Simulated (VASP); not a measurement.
## NiSb (Breithauptite): pressure against volume, fitted and tested on a withheld row

System: NiSb (Breithauptite), 2 Ni and 2 Sb in the cell, space group P6_3/mmc. From the study “NiSb (Breithauptite) with LDA + U: from relaxation to properties”.

Method: LDA, DFT+U (Ni d 4 eV), zero-moment start; plane waves and PAW (Ni, Sb) (VASP 6.6.1). Settings shared by all rows: PAW datasets (Ni, Sb), PAW release LDA 64, 7×7×5 k-mesh, ENCUT 400 eV, ISMEAR 0, SIGMA 0.05 eV. Spin-orbit coupling is left out, and with elements this heavy it would split and shift bands near the Fermi level. The k-sampling is coarse for a metal, so the Fermi level, pressures and the shape of the cell carry errors. No search among competing phases was made, and a listed structure need not be the one stable at ambient conditions. All values are for a static lattice at zero temperature.

Each row is one run; the cell is scaled evenly and the fractional positions agree within 0.0002.

Results; the value marked ? is withheld:

```
volume (Å³/atom)  pressure (GPa)
          14.899               ?
          15.216            6.68
          15.533            3.18
           15.85            0.08
          16.167           -2.75
          16.484           -5.17
          16.801           -7.35
```

Choose a law, fit it, and give the withheld pressure (volume = 14.899 Å³/atom).

**Law.** The bulk modulus is B = −dP/d ln V, and it changes with volume, so the pressure is fitted as a parabola in u = ln(V/15.85). In symbols, P = c0 + c1 u + c2 u², with pressure in GPa.

**Fit.** Least squares on 6 rows gives c0 = 0.06097, c1 = -147.678 and c2 = 353.186.

```
volume (Å³/atom)          u  computed     fit  computed − fit
          15.216  -0.040822      6.68   6.678           0.002
          15.533  -0.020203      3.18   3.189          -0.009
           15.85          0      0.08   0.061           0.019
          16.167   0.019803     -2.75  -2.725          -0.025
          16.484   0.039221     -5.17  -5.188           0.018
          16.801   0.058269     -7.35  -7.345          -0.005
```

At V = 15.85, where u = 0, the slope gives B = −dP/d ln V = 148 GPa. The fit crosses zero pressure at u = 4.1e-4, V = 15.86 Å³/atom.

Shape and fractional positions are held, so this modulus can lie above that of a cell free to relax.

**Prediction.** At volume = 14.899 Å³/atom, u = -0.061875, so the law predicts 10.551 GPa. The computed value is 10.65 GPa, 0.099 above the prediction (0.9 % of it). The row lies beyond the fitted rows, so this is an extrapolation. The miss is 6.5 times the rms residual of the fit, 0.015.

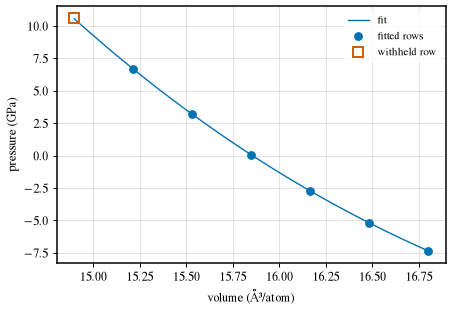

The rows, the fitted law and the withheld row.

Wall times in the study that this comes from, which may hold more runs than are used here (VASP, SCF, LDA+U, spin-polarised, NiSb, 4 atoms, k-mesh 7×7×5, cutoff 400 eV): 7 runs, 4.2 to 5.4 s each, on 8 MPI ranks of AMD EPYC 9R45 (Zen 5), shared host.

[Lines on the potential files, build, host, timing and source positions are cut from VASP's logs without a mark.]

[Logs are printed without paths, hosts, clocks, repeated set-up lines and the standing remarks that a program may print on its own settings, such as how far it seeks lower states.]

[Hosts, paths, dates, database ids (printed as entryN), source tags and the programs' standing remarks are cut or masked in the printed files.]

[A measured line is paired with the nearest computed mode of its activity, which favours agreement.]

[In band tables of VASP the shares of atoms and orbitals are scaled to a sum of 1 inside the atoms' spheres.]
